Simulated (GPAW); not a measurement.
# MoP: convergence and level of theory in optics, part 2 of 2

How far do the settings move the optical read-outs of MoP?

GPAW 26.7.0; DFT, PBE, plane-wave PAW (GPAW data sets), scalar-relativistic, RPA, optical limit.

So far. Step 5 (Carrier damping, 0.4 eV): The conductivity's main peak above 1 eV stays at 6.24 eV, at about the same cost with the bands' step included (this step alone took 19 s, against 19 s). The two runs hold different numbers of directions, so their times don't compare closely. Step 6 (ALDA kernel): The conductivity's main peak above 1 eV stays at 6.24 eV, at about the same cost with the bands' step included (this step alone took 19 s, against 19 s).

## 7. Tetrahedron sum (continued)

The runs together. The Im ε by photon energy; read off at these points:

```tsv
photon energy (eV)	base run	tetrahedron sum
1.0	13.3	13.9
2.0	14.9	15.4
2.5	18.2	16.8
3.0	15.5	16.1
4.0	7.23	7.83
5.0	13.7	13.9
6.0	15.1	14.8
6.2	16.0	15.8
7.0	11.0	11.2
8.0	4.96	4.75
9.0	4.09	4.05
9.8	5.80	5.51
10.0	5.31	5.40
11.0	4.18	4.29
12.0	3.68	3.65
13.0	2.54	2.54
14.0	1.58	1.58
15.0	0.951	0.959
16.0	0.865	0.853
17.0	0.596	0.589
18.0	0.592	0.583
19.0	0.469	0.457
```

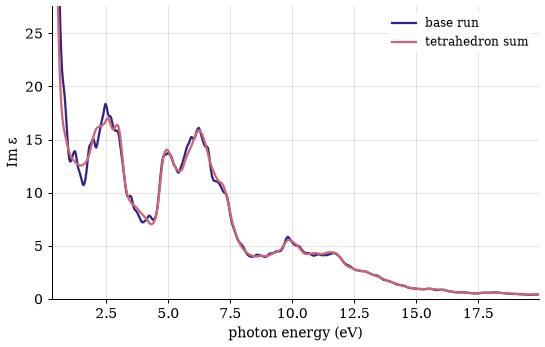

Im ε, plotted against photon energy.

The conductivity's main peak above 1 eV goes from 6.24 to 6.29 eV, at about the same cost with the bands' step included (this step alone took 25 s, against 19 s). The two runs hold different numbers of directions, so their times don't compare closely.

## 8. Coarser mesh, 12×12×12

The spectrum is a sum over the zone, so the mesh is the first thing to converge.

This step: DFT, PBE, plane-wave PAW (GPAW data sets), scalar-relativistic, bands at fixed density (GPAW 26.7.0).

The input, nscf.py:

```python
from ase.dft.bandgap import bandgap
from gpaw import GPAW, FermiDirac

calc = GPAW('gs.gpw').fixed_density(kpts={'size': (12, 12, 12), 'gamma': True}, nbands=33, convergence={'bands': 27},
                                    occupations=FermiDirac(0.05), txt='nscf.txt')
print('gap (eV)', bandgap(calc, output=None)[0])
print('direct gap (eV)', bandgap(calc, direct=True, output=None)[0])
print('top band over the Fermi level (eV)', min(calc.get_eigenvalues(kpt=k)[26] for k in range(len(calc.get_ibz_k_points()))) - calc.get_fermi_level())
calc.write('full.gpw', mode='all')
```

Launch:

```sh
OMP_NUM_THREADS=1 python nscf.py
```

Numbers of over 12 decimals in the logs are rounded to 6 here.

The program printed:

```text
Diagonalizing LCAO Hamiltonian
Converting LCAO to pw mode
convergence criteria:
- Maximum integral of absolute [eigenst]ate change: 4e-08 eV^2 / valence electron
maximum number of iterations: 150

SCF iterations
|iter     |      energy | eigst |  dens |
|iter:   1||             | +2.97 |       |
|iter:   2||             | +0.89 |       |
|iter:   3||             | -0.90 |       |
|iter:   4||             | -2.59 |       |
|iter:   5||             | -4.23 |       |
|iter:   6||             | -5.78 |       |
|iter:   7||             | -7.21 |       |
|iter:   8||             | -7.98c|       |
SCF steps: 8
  __  _  _
 | _ |_)|_||  |
 |__||  | ||/\| - 26.7.0

Versions:
  Python: 3.12.14
  ASE:    3.29.0
  Numpy:  2.5.5
  Scipy:  1.18.1
  Libxc:  7.0.0

Input parameters:
  mode=PW(ecut=450.000000),
  convergence={'bands': 27},
  gpts=array([16, 16, 16]),
  kpts=MonkhorstPack(size=(12, 12, 12), gamma=True),
  maxiter=150,
  nbands=33,
  occupations=Occupations(name='fermi-dirac', width=0.05, fixmagmom=False),
  parallel={},
  xc=XC(name='PBE')

--- standard output ---
gap (eV) 0.0
direct gap (eV) 0.0
top band over the Fermi level (eV) 25.815655
```

Run time: 38 s. Hardware: 1 thread of Arm Neoverse V1, shared host; peak memory 0.19 GiB.

## 9. Dielectric function on the coarser mesh, 12×12×12

This step: DFT, PBE, plane-wave PAW (GPAW data sets), scalar-relativistic, RPA, optical limit (GPAW 26.7.0).

The input, df.py:

```python
from gpaw.response.df import DielectricFunction

df = DielectricFunction('full.gpw', frequencies={'type': 'nonlinear', 'domega0': 0.03, 'omega2': 8},
                        ecut=30,
                        eta=0.1,
                        nbands=27,
                        rate=0.1,
                        txt='df.txt')
for direction in ['x']:
    df.get_dielectric_function(xc='RPA', direction=direction, filename=f'df_{direction}.csv')
```

Launch:

```sh
OMP_NUM_THREADS=1 python df.py
```

The program printed:

```text
Using integrator: PointIntegrator
NonLinearFrequencyDescriptor(from 0.000 to 92.916 eV, 534 points)
Nonperiodic BCs:  [False False False]
Using integrator: PointIntegrator
NonLinearFrequencyDescriptor(from 0.000 to 92.916 eV, 534 points)
Nonperiodic BCs:  [False False False]
Using integrator: PointIntegrator

Calculating chi0 body with:
    Ground state adapter containing:
    Number of spins: 1
    Number of kpoints: 1728
    Number of irreducible kpoints: 133
    Number of completely occupied states: 9
    Number of partially occupied states: 11

[...]
Integral kind: spectral function wings

Calculating drude chi0 with:
    Number of frequency points:534
    Plasma frequency decay rate: 0.1 eV

    Ground state adapter containing:
    Number of spins: 1
    Number of kpoints: 1728
    Number of irreducible kpoints: 133
    Number of completely occupied states: 9
    Number of partially occupied states: 11

Symmetries of q_c:
    Direct symmetries (Uq -> q): 12
    Indirect symmetries (TUq -> q): 12
In total 24 allowed symmetries.

133 groups of equivalent kpoints. 92.303241% reduction.

Integral kind: intraband
Plasma frequency:
[[5.47+0.j 0.  -0.j 0.  +0.j]
 [0.  -0.j 5.47+0.j 0.  +0.j]
 [0.  +0.j 0.  +0.j 6.83+0.j]]
```

It took 8.1 s on 1 thread; peak memory 0.22 GiB.

The sum runs over mesh points 0.19 Å⁻¹ apart with no interpolation, so peaks are partly noise of the mesh, and the Drude plasma energy, a sum over the Fermi surface, isn't converged.

The runs together. The Im ε by photon energy; read off at these points:

```tsv
photon energy (eV)	base run	dielectric function on the coarser mesh, 12×12×12
1.0	13.3	24.3
2.0	14.9	17.6
2.3	16.6	18.2
2.5	18.2	16.4
3.0	15.5	17.6
4.0	7.23	7.56
5.0	13.7	14.2
6.0	15.1	15.0
6.2	16.0	16.5
7.0	11.0	11.7
8.0	4.96	5.21
9.0	4.09	4.07
9.8	5.80	5.82
10.0	5.31	5.53
11.0	4.18	3.68
12.0	3.68	3.79
13.0	2.54	2.38
14.0	1.58	1.68
15.0	0.951	0.936
16.0	0.865	0.823
17.0	0.596	0.565
18.0	0.592	0.590
19.0	0.469	0.518
```

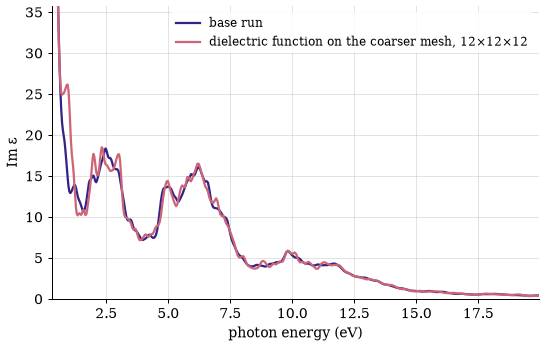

Im ε against photon energy.

## 10. Results

| Property | Result |
| --- | --- |
| main peak of the optical conductivity above 1 eV, first axis | 6.24 eV |

**Reading.** The conductivity's main peak above 1 eV changes by under 1 % in “tetrahedron sum”, “ALDA kernel” and “carrier damping, 0.4 eV”. The carriers' damping of 0.1 eV is typed, not computed; it shapes the response at the lowest energies. The sum runs over mesh points, so small or evenly spaced maxima can still be ripples of the mesh. In this version of GPAW the matrix elements of the optical limit are incomplete, which can lower ε − 1 by up to a tenth where first-row anions or d states rule, and shift it by more in d metals. GPAW's carrier term has the form −ωp²/(ω + i·rate)², which damps like twice the rate and fails at low energy, so the curves leave the lowest energies out.

[Machine, clock and banner lines and Python warnings are left out of the logs.]

[Logs are printed without paths, hosts, clocks, repeated set-up lines and the standing remarks that a program may print on its own settings, such as how far it seeks lower states.]

[Hosts, paths, dates, database ids (printed as entryN), source tags and the programs' standing remarks are cut or masked in the printed files.]
